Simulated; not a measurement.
# TlBr: electron bands

TlBr (space group Fm3̄m, No. 225), with a = 6.422 Å. The bands below were calculated with the LDA functional (a plane-wave cutoff of 420 eV and 8 × 8 × 8 k-points). Dots are the computed points. Zero is the top of the valence band.

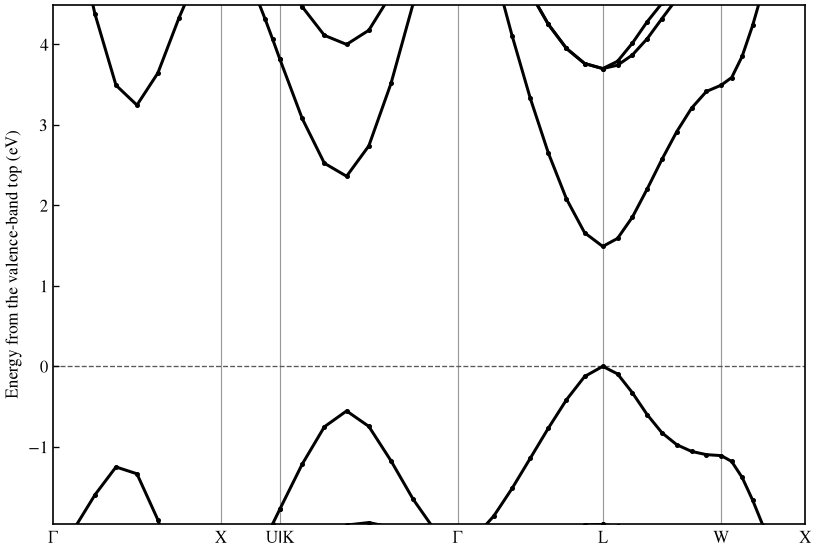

## Exercises

1. Where on the path is the highest filled state?
2. Where is the bottom of the conduction band?
3. Is the gap on this path direct, and how large is it?

## Answers

1. At L.
2. At L.
3. Direct, 1.49 eV.

LDA as a rule gives too small a gap, so the measured one is probably larger. No spin–orbit coupling is included, which for Tl changes the bands noticeably. TlBr normally takes another structure (Pm3̄m).

Wall times of the underlying runs (LDA, TlBr, 2 atoms, k-mesh 8×8×8, cutoff 420 eV), all on 2 threads of Intel Xeon Platinum 8488C (Sapphire Rapids), shared host:

| run | dense mesh | wall time |
| --- | --- | --- |
| cell relaxation | – | 1.8 s |
| SCF, dense-mesh levels and bands, from a saved state | 18×18×18 | 3.1 s |
